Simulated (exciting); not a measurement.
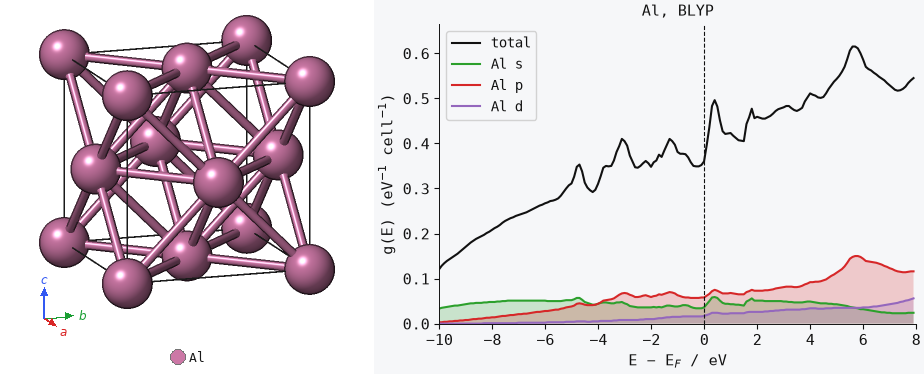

Density of states, beside the structure. Energies are counted from the Fermi level. The partial curves are projected inside the muffin-tin spheres; the rest of the total lies in parts that aren't drawn and between the spheres.

System: fcc Al, space group Fm-3m, 1 atom in the primitive cell.

Space group Fm-3m (No. 225). a = 4.050 Å, b = 4.050 Å, c = 4.050 Å, α = 90.00°, β = 90.00°, γ = 90.00°
```json
{"atom": "Al", "site": "4a", "symmetry": "m-3m", "x": "0.0000", "y": "0.0000", "z": "0.0000"}
```

exciting; BLYP, all-electron LAPW+lo, shipped species files, valence relativity iora*, no spin polarisation, no spin-orbit coupling, 11×11×11 k mesh, Fermi-Dirac smearing of 0.05 eV.

What is the density of states at the Fermi level?

Answer. It is a metal. The density of states at the Fermi level is about 0.38 per eV and cell (mean within 0.25 eV).

The BLYP band structure behind this took 16 s of wall time on one thread of Arm Neoverse V1. Launch command: `OMP_NUM_THREADS=1 exciting_smp`. The host was shared with other jobs.
